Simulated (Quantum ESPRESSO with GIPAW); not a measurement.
# Reading a 13C spectrum of ScAlCO

A crystal of composition ScAlCO (one database entry, not always the ambient form) has the 13C spectrum and parameters below, calculated by GIPAW (PBEsol; shifts against TMS, scatter of the reference line 0.8 ppm; spans on the shift scale).

Simulated spectrum, 13C MAS at 30 kHz, 9.4 T (100.7 MHz), lines broadened by 0.8 ppm; rigid lattice, with dipolar and J couplings left out: a single narrow line at 161.0 ppm.

| line | δ_iso (ppm) | relative area | span (ppm) | skew |
| --- | --- | --- | --- | --- |
| A | 161.0 | 1 | 79.9 | 1.00 |

Q: What surrounds each C site, and how symmetric is it?

A: skew ±1 point to an axis of order three or more.  The structure behind these values (space group P6_3mc; other structures could give like values):

| line | surroundings | neighbours | bonds (Å) | site symmetry |
| --- | --- | --- | --- | --- |
| A | CAl3Sc3 | 6 | 2.04 to 2.33 | 3m |

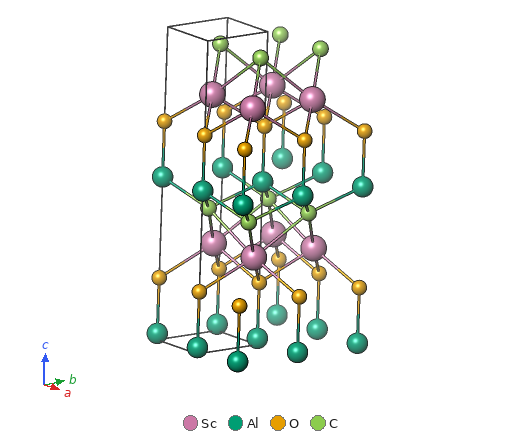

The structure (scandium pink, aluminium teal, oxygen orange, carbon green). 2×2×1 cells are drawn. Some periodic images of atoms are drawn too.

Measured cost of this study's runs, whether or not they are used above (PBEsol, ScAlCO, 8 atoms, k-mesh 12×12×4, cutoff 60 Ry), all on 4 MPI ranks of Intel Xeon Gold 6455B (Sapphire Rapids), shared host:

| program | run | wall time |
| --- | --- | --- |
| Quantum ESPRESSO's pw.x | SCF | 2.6 min |
| Quantum ESPRESSO's gipaw.x | NMR shieldings | 14 min |

Each time is that of one step. Some steps read the files of earlier runs, which need not all be listed here.

[Hosts, paths, dates, database ids (printed as entryN), source tags and the programs' standing remarks are cut or masked in the printed files.]

[This study's Quantum ESPRESSO runs used a patched development version (8.0dev).]
